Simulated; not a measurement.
# BeTe: band edges against volume, part 2 of 4

Wanted: the band edges of BeTe over a range of volumes. The cell was relaxed beforehand at this level; its volume lies 6.0 % under that of the starting entry.

DFT LDA, scalar-relativistic, plane waves, PAW.

So far, gap on the ground-state mesh (eV): step 2 (tight relaxation) 2.06; step 3 (another volume, V/V0 1.06) 2.22.

## (4) Band mesh and path, band mesh 12×12×6, V/V0 1.06

Transport needs the bands over the whole zone. They are solved at fixed density on 12×12×6 points, with empty bands.

The input, input.yaml:

```yaml
crystal:
  lattice:
    - [3.989655023, 0.0, 0.0]
    - [-1.9948275115, 3.4551426023, 0.0]
    - [0.0, 0.0, 6.5852983615]
  atoms:
    - { symbol: Be, position: [0.6666666667, 0.3333333333, 0.5005978352] }
    - { symbol: Be, position: [0.3333333333, 0.6666666667, 0.0005978352] }
    - { symbol: Te, position: [0.6666666667, 0.3333333333, 0.8744031648] }
    - { symbol: Te, position: [0.3333333333, 0.6666666667, 0.3744031648] }
kpoints:
  mp_grid: { grid: [9, 9, 4] }
  band_path:
    path:
      - [[0.0, 0.0, 0.0], [0.5, 0.0, 0.0], [0.33333333, 0.33333333, 0.0], [0.0, 0.0, 0.0], [0.0, 0.0, 0.5], [0.5, 0.0, 0.5], [0.33333333, 0.33333333, 0.5], [0.0, 0.0, 0.5]]
      - [[0.5, 0.0, 0.5], [0.5, 0.0, 0.0]]
      - [[0.33333333, 0.33333333, 0.5], [0.33333333, 0.33333333, 0.0]]
    npoints: 8
hamiltonian:
  xc: lda
scf:
  occupations: { method: gaussian, width: 0.01 }
  n_extra_bands: 10
output:
  eigenvalues: true
  boltztrap: { nscf_kmesh: [12, 12, 6] }
checkpoint:
  read: start.run
  write: ck
  compress: false
  write_wavefunctions: false
  write_every: 100000
```

Launch:

```console
> dft run input.yaml --threads 4 --pin off --max-ram 8192MiB --backend cpu --events-out ev --progress --plain --runs-dir out
```

Numbers of over 12 decimals in the logs are rounded to 6 here.

Log:

```text
[...]
Crystal: 4 atoms, lattice volume = 90.777 Å³
Basis set: ecut = 420 eV, 1763 PW (Γ)
Bands: 28, of which v1, the nominal top of the filled ones, is band 18 counted from 1 (17 counted from 0)
Symmetry: 12 space group operations
[...]
k-points: 36 of 324 (time reversal used)
[...]
SCF iter   3: F=-13832.231257 eV  HF=-13832.231257 eV  |F-HF|=3.47e-10  |Δ(HF+E_count)|=  4.53e-10  Δρ=1.02e-6  dr2=5.33e-10  ethr=3.51e-12  ⟨swp⟩=1.0  Hψ=2594  notcnv=0
SCF 1 converged in 3 iterations: F = -13832.231257 eV  dr2 = 5.33e-10
[...]
NSCF: frozen V_eff on 75 k-points
[...]
SCF converged after 3 iterations
Free energy (F): -13832.231257 eV
[...]
Internal energy: -13832.231257 eV  (E = F + TS)
E sigma→0 (E₀):  -13832.231257 eV
Fermi energy:    8.136303 eV
[...]
--- Band table (eV; the first three rows and the last of 36) ---
  k-point 0: bands = [... 14 lower, 5.8255, 6.8469, 7.0253, 7.0253, 9.7341, 10.4059, 10.4214, 10.4214, ... 6 higher]
  k-point 1: bands = [... 14 lower, 5.9644, 5.9644, 6.7970, 6.7970, 9.8534, 10.6288, 10.6629, 10.6629, ... 6 higher]
  k-point 2: bands = [... 14 lower, 6.3394, 6.3394, 6.3394, 6.3394, 10.1901, 10.1901, 11.2467, 11.2467, ... 6 higher]
  k-point 35: bands = [... 14 lower, 3.1943, 3.1943, 5.3483, 5.3483, 10.2692, 10.2692, 11.8104, 11.8104, ... 6 higher]
```

Run time: 12 s. Hardware: 4 threads of Arm Neoverse N1, shared host; peak memory 0.39 GiB; 48 s of CPU time.

The column dr2 measures how far the density is from self-consistency, as an energy; F and HF (Harris–Foulkes) agree once it is small.

Electronic bands along the path, in eV, zero at the Fermi level of the run; v1 is the highest filled band, c1 the lowest empty one:

```csv
point,v4,v3,v2,v1,c1,c2,c3,c4
Γ,-2.31,-1.29,-1.11,-1.11,1.60,2.27,2.29,2.29
M,-4.87,-3.75,-3.43,-2.30,1.09,2.60,3.12,3.41
K,-5.41,-4.04,-4.04,-3.97,1.18,4.80,4.80,5.25
Γ,-2.31,-1.29,-1.11,-1.11,1.60,2.27,2.29,2.29
A,-1.80,-1.80,-1.80,-1.80,2.05,2.05,3.11,3.11
L,-3.16,-3.16,-3.14,-3.14,1.33,1.33,2.33,2.33
H,-4.94,-4.94,-2.79,-2.79,2.13,2.13,3.67,3.67
A,-1.80,-1.80,-1.80,-1.80,2.05,2.05,3.11,3.11
jump to L,-3.16,-3.16,-3.14,-3.14,1.33,1.33,2.33,2.33
M,-4.87,-3.75,-3.43,-2.30,1.09,2.60,3.12,3.41
jump to H,-4.94,-4.94,-2.79,-2.79,2.13,2.13,3.67,3.67
K,-5.41,-4.04,-4.04,-3.97,1.18,4.80,4.80,5.25
```

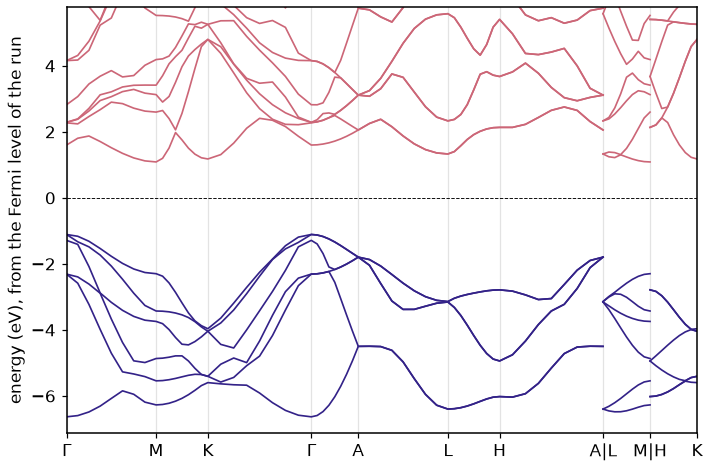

Electronic bands along the path; lines of filled and empty bands in two colours.

The path shows an indirect gap of 2.20 eV (valence top at Γ, conduction bottom at M). The least direct gap is 2.71 eV.

## (5) Curvature at the band edges, V/V0 1.06

Central differences along 13 directions give the curvature at each extremum. Two step lengths are used, which the caption names.

input.yaml, the sections that differ from step 4:

```yaml
kpoints:
  mp_grid: { grid: [9, 9, 4] }
output:
  eigenvalues: true
  eigenstates:
    kpoints:
      - [0.0, -0.5, 0.0]
      - [0.005079787, -0.502539893, 0.0]
      - [0.0, -0.495600776, 0.0]
      - [0.0, -0.5, 0.008384662]
      - [0.003591952, -0.498685254, 0.0]
      - [0.003591952, -0.504906697, 0.0]
      - [0.003591952, -0.501795976, 0.005928852]
      - [0.003591952, -0.501795976, -0.005928852]
      [... 204 more points cut here ...]
# crystal, hamiltonian, scf, checkpoint: as in step 4
```

Log:

```text
[...]
Crystal: 4 atoms, lattice volume = 90.777 Å³
Basis set: ecut = 420 eV, 1763 PW (Γ)
Bands: 28, of which v1, the nominal top of the filled ones, is band 18 counted from 1 (17 counted from 0)
Symmetry: 12 space group operations
[...]
k-points: 36 of 324 (time reversal used)
[...]
SCF iter   3: F=-13832.231257 eV  HF=-13832.231257 eV  |F-HF|=3.47e-10  |Δ(HF+E_count)|=  4.53e-10  Δρ=1.02e-6  dr2=5.33e-10  ethr=3.51e-12  ⟨swp⟩=1.0  Hψ=2594  notcnv=0
SCF 1 converged in 3 iterations: F = -13832.231257 eV  dr2 = 5.33e-10
[...]
SCF converged after 3 iterations
Free energy (F): -13832.231257 eV
[...]
Internal energy: -13832.231257 eV  (E = F + TS)
E sigma→0 (E₀):  -13832.231257 eV
Fermi energy:    8.136303 eV
[...]
--- Band table (eV; the first three rows and the last of 36) ---
  k-point 0: bands = [... 14 lower, 5.8255, 6.8469, 7.0253, 7.0253, 9.7341, 10.4059, 10.4214, 10.4214, ... 6 higher]
  k-point 1: bands = [... 14 lower, 5.9644, 5.9644, 6.7970, 6.7970, 9.8534, 10.6288, 10.6629, 10.6629, ... 6 higher]
  k-point 2: bands = [... 14 lower, 6.3394, 6.3394, 6.3394, 6.3394, 10.1901, 10.1901, 11.2467, 11.2467, ... 6 higher]
  k-point 35: bands = [... 14 lower, 3.1943, 3.1943, 5.3483, 5.3483, 10.2692, 10.2692, 11.8104, 11.8104, ... 6 higher]
```

Run time: 21 s. Hardware: 4 threads; peak memory 0.5 GiB.

Numbers from this step:

- gap: 2.197 eV
- least direct gap at the extrema: 2.709 eV

Principal masses from central differences at 0.008 and 0.03 1/Å; none where several bands meet, where no mass tensor could be fitted or where the gap at the point is too small for a parabola. Band extrema:

```
      band  point      k1      k2  k3  valleys in the zone  degeneracy  E - E_VBM (eV)  direct gap there (eV)  m1 (m_e)  m2 (m_e)  m3 (m_e)  DOS mass of one valley (m_e)  conductivity mass (m_e)  non-parabolicity (1/eV)
conduction      M       0    -0.5   0                    3           1           2.197                  3.385     0.147      1.34      1.54                         0.672                    0.365                        -
conduction      K  0.3333  0.3333   0                    2           1           2.287                  5.142     0.273     0.465     0.465                          0.39                    0.377                        -
conduction      Γ       0       0   0                    1           1           2.709                  2.709     0.192     0.192      1.77                         0.403                    0.273                        -
   valence      Γ       0       0   0                    1           2               0                  2.709         -         -         -                             -                        -                        -
```

Cartesian directions of the cell. Directional masses, by row:

```
      band  point  branch from the edge  offset from the edge (eV)  m along 100 (m_e)  m along 010 (m_e)  m along 001 (m_e)  m along 110 (m_e)  m along 101 (m_e)  m along 011 (m_e)  m along 111 (m_e)
conduction      M                     1                          0              0.147               1.54               1.34              0.268              0.265               1.44              0.366
conduction      K                     1                          0              0.465              0.465              0.273              0.465              0.344              0.344              0.377
conduction      Γ                     1                          0              0.192              0.192               1.79              0.192              0.346              0.346              0.273
   valence      Γ                     1                          0              0.904              0.912              0.844              0.908              0.874              0.875              0.885
   valence      Γ                     2                          0              0.157              0.157              0.844              0.157              0.265              0.265              0.215
```

Band alignment, in eV, zero at the valence-band maximum:

|  | energy (eV) |
| --- | --- |
| conduction M | 2.20 |
| conduction K | 2.29 |
| conduction Γ | 2.71 |
| valence Γ | 0.00 |
| valence Γ | 0.00 |

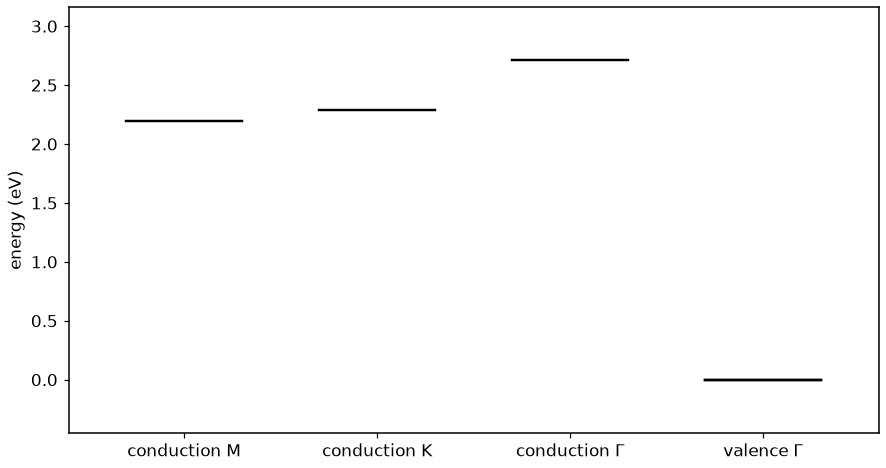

Band alignment.

At V/V0 = 1.06 the gap is 2.20 eV, from Γ to M.

## (6) Another volume, V/V0 1.03

The next volume of the series.

The cell differs from the one that the last finished run ended in (a 3.990 → 3.950 Å, b 3.990 → 3.950 Å, c 6.585 → 6.527 Å).

The input, input.yaml:

```yaml
crystal:
  lattice:
    - [3.9502203937, 0.0, 0.0]
    - [-1.9751101969, 3.4209912115, 0.0]
    - [0.0, 0.0, 6.5273192104]
  atoms:
    - { symbol: Be, position: [0.6666666667, 0.3333333333, 0.5008167207] }
    - { symbol: Be, position: [0.3333333333, 0.6666666667, 0.0008167207] }
    - { symbol: Te, position: [0.6666666667, 0.3333333333, 0.8741842793] }
    - { symbol: Te, position: [0.3333333333, 0.6666666667, 0.3741842793] }
kpoints:
  mp_grid: { grid: [9, 9, 4] }
hamiltonian:
  xc: lda
scf:
  occupations: { method: gaussian, width: 0.02 }
output:
  forces: true
  stress: true
  eigenvalues: true
relax:
  adjacent_minimum: "off"
  f_tol: 0.001
  max_steps: 60
  cell: { stress_tol: 0.02, fix: [volume] }
```

Log:

```text
[...]
Crystal: 4 atoms, lattice volume = 88.208 Å³
Basis set: ecut = 420 eV, 1761 PW (Γ)
Bands: 22, of which v1, the nominal top of the filled ones, is band 18 counted from 1 (17 counted from 0)
Symmetry: 12 space group operations
[...]
k-points: 36 of 324 (time reversal used)
[...]
--- Relaxed structure (3 steps of the walk, 2 accepted, 1 SCFs on fresh bases) ---
[...]
cell:  # Å, volume = 88.2080 Å³
    - [3.950975, 2.887307805089603e-11, 0]
    - [-1.975488, 3.421645, 0]
    - [0, 0, 6.524825]
  atoms:
    - { symbol: Be, position: [0.666667, 0.333333, 0.500703] }
    - { symbol: Be, position: [0.333333, 0.666667, 0.000703349] }
    - { symbol: Te, position: [0.666667, 0.333333, 0.874298] }
    - { symbol: Te, position: [0.333333, 0.666667, 0.374298] }
[key lines of the parts left out:]
SCF converged after 4 iterations
Free energy (F): -13832.272176 eV
Fermi energy:    8.505090 eV
P = ⅓ Tr σ = -1.7699 GPa (-17.699 kbar)
```

The job ended after 12 s (4 threads; peak memory 0.37 GiB).

Little changed from the start: no atom moved by 0.005 Å and no cell edge by 0.1 %.

## (7) Band mesh and path, band mesh 12×12×6, V/V0 1.03

The input, input.yaml:

```yaml
crystal:
  lattice:
    - [3.9509754284, 0.0, 0.0]
    - [-1.9754877142, 3.4216450907, 0.0]
    - [0.0, 0.0, 6.5248246965]
  atoms:
    - { symbol: Be, position: [0.6666666667, 0.3333333333, 0.5007033494] }
    - { symbol: Be, position: [0.3333333333, 0.6666666667, 0.0007033494] }
    - { symbol: Te, position: [0.6666666667, 0.3333333333, 0.8742976506] }
    - { symbol: Te, position: [0.3333333333, 0.6666666667, 0.3742976506] }
kpoints:
  mp_grid: { grid: [9, 9, 4] }
  band_path:
    path:
      - [[0.0, 0.0, 0.0], [0.5, 0.0, 0.0], [0.33333333, 0.33333333, 0.0], [0.0, 0.0, 0.0], [0.0, 0.0, 0.5], [0.5, 0.0, 0.5], [0.33333333, 0.33333333, 0.5], [0.0, 0.0, 0.5]]
      - [[0.5, 0.0, 0.5], [0.5, 0.0, 0.0]]
      - [[0.33333333, 0.33333333, 0.5], [0.33333333, 0.33333333, 0.0]]
    npoints: 8
hamiltonian:
  xc: lda
scf:
  occupations: { method: gaussian, width: 0.01 }
  n_extra_bands: 10
output:
  eigenvalues: true
  boltztrap: { nscf_kmesh: [12, 12, 6] }
checkpoint:
  read: start.run
  write: ck
  compress: false
  write_wavefunctions: false
  write_every: 100000
```

Log:

```text
[...]
Crystal: 4 atoms, lattice volume = 88.208 Å³
Basis set: ecut = 420 eV, 1761 PW (Γ)
Bands: 28, of which v1, the nominal top of the filled ones, is band 18 counted from 1 (17 counted from 0)
Symmetry: 12 space group operations
[...]
k-points: 36 of 324 (time reversal used)
[...]
--- Band table (eV; the first three rows and the last of 36) ---
  k-point 0: bands = [... 14 lower, 6.1631, 7.2197, 7.4169, 7.4169, 10.1927, 10.7771, 10.7771, 10.8685, ... 6 higher]
  k-point 1: bands = [... 14 lower, 6.3073, 6.3073, 7.1762, 7.1762, 10.3098, 11.0274, 11.0274, 11.0592, ... 6 higher]
  k-point 2: bands = [... 14 lower, 6.6975, 6.6975, 6.6975, 6.6975, 10.6391, 10.6391, 11.6290, 11.6290, ... 6 higher]
  k-point 35: bands = [... 14 lower, 3.4217, 3.4217, 5.6623, 5.6623, 10.6726, 10.6726, 12.1666, 12.1666, ... 6 higher]
[key lines of the parts left out:]
SCF converged after 3 iterations
Free energy (F): -13832.272176 eV
Fermi energy:    8.505166 eV
```

Run time: 12 s. Hardware: 4 threads; peak memory 0.38 GiB.

Electronic bands along the path, in eV, zero at the Fermi level of the run; v1 is the highest filled band, c1 the lowest empty one:

```
    point     v4     v3     v2     v1    c1    c2    c3    c4
        Γ  -2.34  -1.29  -1.09  -1.09  1.69  2.27  2.27  2.36
        M  -4.99  -3.83  -3.52  -2.33  1.06  2.65  3.14  3.42
        K  -5.51  -4.14  -4.14  -4.07  1.09  4.90  4.90  5.40
        Γ  -2.34  -1.29  -1.09  -1.09  1.69  2.27  2.27  2.36
        A  -1.81  -1.81  -1.81  -1.81  2.13  2.13  3.12  3.12
        L  -3.22  -3.22  -3.21  -3.21  1.33  1.33  2.33  2.33
        H  -5.08  -5.08  -2.84  -2.84  2.17  2.17  3.66  3.66
        A  -1.81  -1.81  -1.81  -1.81  2.13  2.13  3.12  3.12
jump to L  -3.22  -3.22  -3.21  -3.21  1.33  1.33  2.33  2.33
        M  -4.99  -3.83  -3.52  -2.33  1.06  2.65  3.14  3.42
jump to H  -5.08  -5.08  -2.84  -2.84  2.17  2.17  3.66  3.66
        K  -5.51  -4.14  -4.14  -4.07  1.09  4.90  4.90  5.40
```

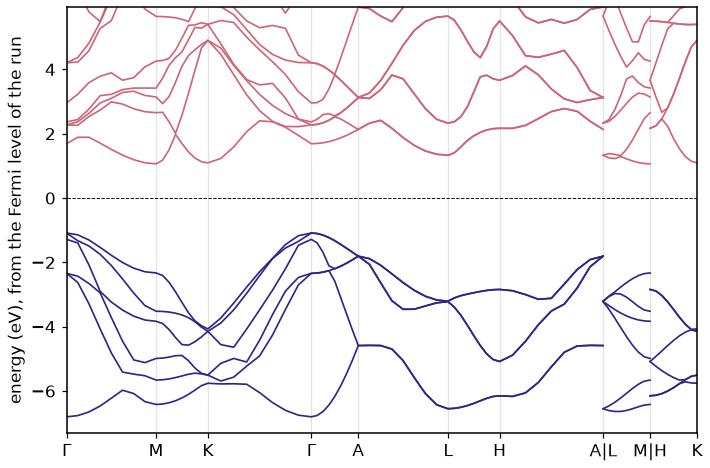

Electronic bands along the path; lines of filled and empty bands in two colours.

The path shows an indirect gap of 2.15 eV (valence top at Γ, conduction bottom at M). The least direct gap is 2.78 eV.

## (8) Effective masses, V/V0 1.03

input.yaml, the sections that differ from step 7:

```yaml
kpoints:
  mp_grid: { grid: [9, 9, 4] }
output:
  eigenvalues: true
  eigenstates:
    kpoints:
      - [0.0, -0.5, 0.0]
      - [0.005030538, -0.502515269, 0.0]
      - [0.0, -0.495643426, 0.0]
      - [0.0, -0.5, 0.008307665]
      - [0.003557128, -0.498698001, 0.0]
      - [0.003557128, -0.504859127, 0.0]
      - [0.003557128, -0.501778564, 0.005874406]
      - [0.003557128, -0.501778564, -0.005874406]
      [... 204 more points cut here ...]
# crystal, hamiltonian, scf, checkpoint: as in step 7
```

Log:

```text
[...]
Crystal: 4 atoms, lattice volume = 88.208 Å³
Basis set: ecut = 420 eV, 1761 PW (Γ)
Bands: 28, of which v1, the nominal top of the filled ones, is band 18 counted from 1 (17 counted from 0)
Symmetry: 12 space group operations
[...]
k-points: 36 of 324 (time reversal used)
[...]
--- Band table (eV; the first three rows and the last of 36) ---
  k-point 0: bands = [... 14 lower, 6.1631, 7.2197, 7.4169, 7.4169, 10.1927, 10.7771, 10.7771, 10.8685, ... 6 higher]
  k-point 1: bands = [... 14 lower, 6.3073, 6.3073, 7.1762, 7.1762, 10.3098, 11.0274, 11.0274, 11.0592, ... 6 higher]
  k-point 2: bands = [... 14 lower, 6.6975, 6.6975, 6.6975, 6.6975, 10.6391, 10.6391, 11.6290, 11.6290, ... 6 higher]
  k-point 35: bands = [... 14 lower, 3.4217, 3.4217, 5.6623, 5.6623, 10.6726, 10.6726, 12.1666, 12.1666, ... 6 higher]
[key lines of the parts left out:]
SCF converged after 3 iterations
Free energy (F): -13832.272176 eV
Fermi energy:    8.505166 eV
```

Elapsed: 21 s, on 4 threads; peak memory 0.49 GiB; 81 s of CPU time.

At V/V0 = 1.03 the gap is 2.15 eV, from Γ to M, against 2.20 eV (Γ to M) at 1.06.

## (9) Another volume, V/V0 0.97

The next volume of the series.

The cell differs from the one that the last finished run ended in (a 3.951 → 3.872 Å, b 3.951 → 3.872 Å, c 6.525 → 6.398 Å).

The input, input.yaml:

```yaml
crystal:
  lattice:
    - [3.8719775447, 0.0, 0.0]
    - [-1.9359887724, 3.3532309166, 0.0]
    - [0.0, 0.0, 6.3980312213]
  atoms:
    - { symbol: Be, position: [0.6666666667, 0.3333333333, 0.5008167207] }
    - { symbol: Be, position: [0.3333333333, 0.6666666667, 0.0008167207] }
    - { symbol: Te, position: [0.6666666667, 0.3333333333, 0.8741842793] }
    - { symbol: Te, position: [0.3333333333, 0.6666666667, 0.3741842793] }
kpoints:
  mp_grid: { grid: [9, 9, 4] }
hamiltonian:
  xc: lda
scf:
  occupations: { method: gaussian, width: 0.02 }
output:
  forces: true
  stress: true
  eigenvalues: true
relax:
  adjacent_minimum: "off"
  f_tol: 0.001
  max_steps: 60
  cell: { stress_tol: 0.02, fix: [volume] }
```

Log:

```text
[...]
Crystal: 4 atoms, lattice volume = 83.070 Å³
Basis set: ecut = 420 eV, 1665 PW (Γ)
Bands: 22, of which v1, the nominal top of the filled ones, is band 18 counted from 1 (17 counted from 0)
Symmetry: 12 space group operations
[...]
k-points: 36 of 324 (time reversal used)
[...]
--- Relaxed structure (3 steps of the walk, 2 accepted, 1 SCFs on fresh bases) ---
[...]
cell:  # Å, volume = 83.0697 Å³
    - [3.871149, 2.886133847148803e-11, 0]
    - [-1.935574, 3.352513, 0]
    - [0.0, 0, 6.400772]
  atoms:
    - { symbol: Be, position: [0.666667, 0.333333, 0.500942] }
    - { symbol: Be, position: [0.333333, 0.666667, 0.000942007] }
    - { symbol: Te, position: [0.666667, 0.333333, 0.874059] }
    - { symbol: Te, position: [0.333333, 0.666667, 0.374059] }
[key lines of the parts left out:]
SCF converged after 5 iterations
Free energy (F): -13832.270625 eV
Fermi energy:    9.244459 eV
P = ⅓ Tr σ = 2.0567 GPa (20.567 kbar)
```

The job ended after 12 s (4 threads; peak memory 0.37 GiB; 44 s of CPU time).

Little changed from the start: no atom moved by 0.005 Å and no cell edge by 0.1 %.

(Part 2 of 4 ends here.)

[Launcher and loader lines and one remark on files are left out of these logs.]

[Logs are printed without paths, hosts, clocks, repeated set-up lines and the standing remarks that a program may print on its own settings, such as how far it seeks lower states.]

[Hosts, paths, dates, database ids (printed as entryN), source tags and the programs' standing remarks are cut or masked in the printed files.]
